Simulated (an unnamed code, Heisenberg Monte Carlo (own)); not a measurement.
# CrIr3: checking a spin model with pencil and paper

Given the computed couplings of CrIr3, work out by hand what they imply, and check the program's own numbers.

Calculated with the unnamed code; PBE; plane-wave spin-polarised DFT, collinear, default PAW files, exchange couplings from one run's states.

In doubt: couplings from runs with rigid moments are approximate, which bears on exchange couplings and what follows from them.

### Step 1. Starting point

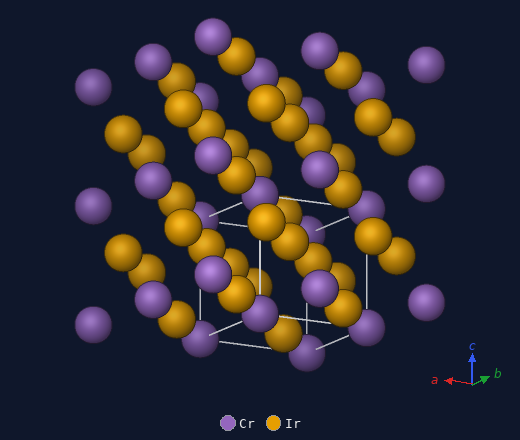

The cell as given, from a free direction (chromium purple, iridium orange). 2×2×2 cells are drawn. Some periodic images of atoms are drawn too.

### Step 2. Given

Input file input.yaml:

```yaml
crystal:
  lattice:
    - [3.8141374133, 0.0, 0.0]
    - [0.0, 3.8141374133, 0.0]
    - [0.0, 0.0, 3.8141374133]
  atoms:
    - { symbol: Cr, position: [0.0, 0.0, 0.0], spin: 1.7 }
    - { symbol: Ir, position: [0.0, 0.5, 0.5] }
    - { symbol: Ir, position: [0.5, 0.5, 0.0] }
    - { symbol: Ir, position: [0.5, 0.0, 0.5] }
magnetization:
  spin_polarized: true
kpoints:
  mp_grid: { grid: [10, 10, 10] }
  band_path:
    path:
      - [0.0, 0.0, 0.0]
      - [0.0, 0.5, 0.0]
      - [0.5, 0.5, 0.0]
      - [0.0, 0.0, 0.0]
      - [0.5, 0.5, 0.5]
      - [0.0, 0.5, 0.0]
      - [0.5, 0.5, 0.5]
    npoints: 11
hamiltonian:
  xc: pbe
scf:
  occupations: { method: fermi_dirac, width: 0.05 }
  lower_state_search: "off"
output:
  write_bands: true
  eigenstates:
    nscf_kmesh: { grid: [12, 12, 12] }
    top_band: c66
    exchange_couplings: { magnetic: [{ species: Cr }] }
checkpoint:
  read: ground.run
```

Run with:

```console
$ dft run input.yaml --threads 2 --pin off --max-ram 5120MiB --backend cpu --events-out ev --progress --plain --runs-dir out
```

Numbers of over 12 decimals in the logs are rounded to 6 here.

Output:

```text
[...]
k-point 0 ↑: bands = [... 29 lower, 24.5003, 24.9123, 24.9622, 24.9622, 24.9622, 25.5273, 25.5273, 25.5273, ... 4 higher]
  k-point 1 ↑: bands = [... 29 lower, 24.0600, 24.3353, 24.4239, 24.7590, 24.9615, 25.0174, 25.0174, 25.1000, ... 4 higher]
  k-point 2 ↑: bands = [... 29 lower, 23.0770, 23.8059, 23.9065, 24.0590, 24.4712, 24.4979, 24.4979, 24.9600, ... 4 higher]
  k-point 55 ↓: bands = [... 29 lower, 23.3013, 23.3013, 23.3013, 24.8395, 24.8395, 24.8395, 25.4486, 25.4486, ... 4 higher]
[key lines of the parts left out:]
SCF converged after 2 iterations
Magnetization: 1.1624 μB (33.0812 up, 31.9188 down)
Free energy (F): -39184.593878 eV
Fermi energy:    23.537895 eV
```

It took 13 min on 2 threads of Arm Neoverse V2, shared host; peak memory 3.1 GiB; 26 min of CPU time.

This run about the ferromagnetic state, at constrained moments, gave the couplings below. The convention is E = −Σ J_ij e_i·e_j over ordered pairs of unit vectors, so every pair counts twice and J > 0 favours parallel moments. The Cr atoms that carry the moments see the same couplings, so one of them stands for all; s is +1 for neighbours whose moment is parallel in this state and −1 for opposed ones.

```tsv
distance (Å)	neighbours z	s	J (meV)
3.81	6	+1	7.34
5.39	12	+1	6.06
6.61	8	+1	-1.26
7.63	6	+1	0.856
8.53	24	+1	0.229
```

Shells beyond 8.53 Å are left out: from this cut on the running sum stays, over the next shells, within 2.5 % of the sum out to 10.8 Å, so closeness to the program's value is partly built in; the exercise shows the formula.

### Step 3. Mean-field temperature

In mean field each spin sees h = 2 J₀ m along its own direction, with J₀ = Σ z s J (the 2 comes from counting each pair twice). For classical unit spins m = coth x − 1/x with x = h/k_BT, which is x/3 for small x, so order sets in at k_BT = 2 J₀/3.

| distance (Å) | z × s × J | term (meV) | running J₀ (meV) | 2 J₀/3k_B (K) |
| --- | --- | --- | --- | --- |
| 3.81 | 6 × (+1) × (7.34) | 44.0 | 44.0 | 341 |
| 5.39 | 12 × (+1) × (6.06) | 72.7 | 117 | 903 |
| 6.61 | 8 × (+1) × (-1.26) | -10.1 | 107 | 825 |
| 7.63 | 6 × (+1) × (0.856) | 5.14 | 112 | 865 |
| 8.53 | 24 × (+1) × (0.229) | 5.50 | 117 | 908 |

With k_B = 0.08617 meV/K: T = 2 × 117.3 / (3 × 0.08617) = 908 K. The program, summing all shells, gives 870 K.

### Step 4. A magnon energy

A small precession e_i ∝ exp(iq·R_i) about the ferromagnet obeys ħω(q) = (2g/μ)[J(0) − J(q)], without damping, with g = 2, μ = 1.171 the moment in Bohr magnetons that a rotation carries, and J(q) = Σ J cos(q·R). At the point M, q = (0.500, 0.500, 0.000) in fractions of the reciprocal vectors:

| distance (Å) | z | Σ cos(q·R) | (z − Σ cos) × J (meV) |
| --- | --- | --- | --- |
| 3.81 | 6 | -2.00 | 58.7 |
| 5.39 | 12 | -4.00 | 97.0 |
| 6.61 | 8 | 8.00 | 0 |
| 7.63 | 6 | 6.00 | 0 |
| 8.53 | 24 | -8.00 | 7.33 |

The sum is 163 meV, so ħω = 4 × 163.0 / 1.171 = 557 meV. The program's branch has 541 meV there.

### Step 5. Energies of other orders

The energy of a collinear order is −Σ z s J a spin, with the signs s of that order. Summed by program over every pair out to 10.8 Å, against the free energies of self-consistent runs at a smearing of 0.05 eV (meV a magnetic atom, above «ferro +»; q in fractions of the reciprocal vectors of the smallest cell):

| typed order | from the couplings | self-consistent | largest moment (μB) |
| --- | --- | --- | --- |
| antiferro q=(1/2,1/2,1/2) +− | 78.8 | 87.4 | 1.62 |
| antiferro q=(0,0,1/2) +− | 106 | 105 | 1.31 |
| antiferro q=(0,1/2,1/2) +− | 159 | 149 | 1.17 |

### Step 6. Results

| Property | Result |
| --- | --- |
| J₀ from the table | 117 meV |
| mean-field temperature by hand | 908 K |
| mean-field temperature of the program | 870 K |
| magnon at M, by hand and by the program | 557 and 541 meV |

The table gives J₀ = 117 meV and a mean-field temperature of 908 K, 4.3 % from the program's value. Summed by distance, the neighbours at 5.39 Å support the order most, with 72.7 meV. The negative terms, 1 of 5, work against the order and lower J₀ by 10.1 meV together. The couplings miss the energies of the other orders by up to 10 %; leaving out the last 1 Å of pairs moves the sums by under 0.01 meV. Fluctuations lower the estimate: 676 K by Tyablikov, 709 K by Monte Carlo (own code), smoothed heat-capacity peak and 789 K by its susceptibility peak, against 870 K in mean field.

**Limits.** In sibling runs with other settings (the kind of rotation; 1 of 1 at rigid moments) this order has 642 K in mean field. This exercise is set only for crystals whose listed pairs give the program's mean-field value within 4 %, so that agreement is no test of the method. Temperatures are for classical spins of fixed length. The cell is a computed entry of a database, at its computed volume; whether it is the phase that this substance takes at low temperature was not checked, so the results belong to this structure alone. The program's own search for lower states was off in the run that this rests on.

[Logs and program files are shortened in this print: banners, set-up blocks, solver, clock and traceback lines can be left out without a mark of their own.]

[Logs are printed without paths, hosts, clocks, repeated set-up lines and the standing remarks that a program may print on its own settings, such as how far it seeks lower states.]

[Hosts, paths, dates, database ids (printed as entryN), source tags and the programs' standing remarks are cut or masked in the printed files.]

[Where a cell is said to come from a database of computed structures, the database is the Materials Project.]
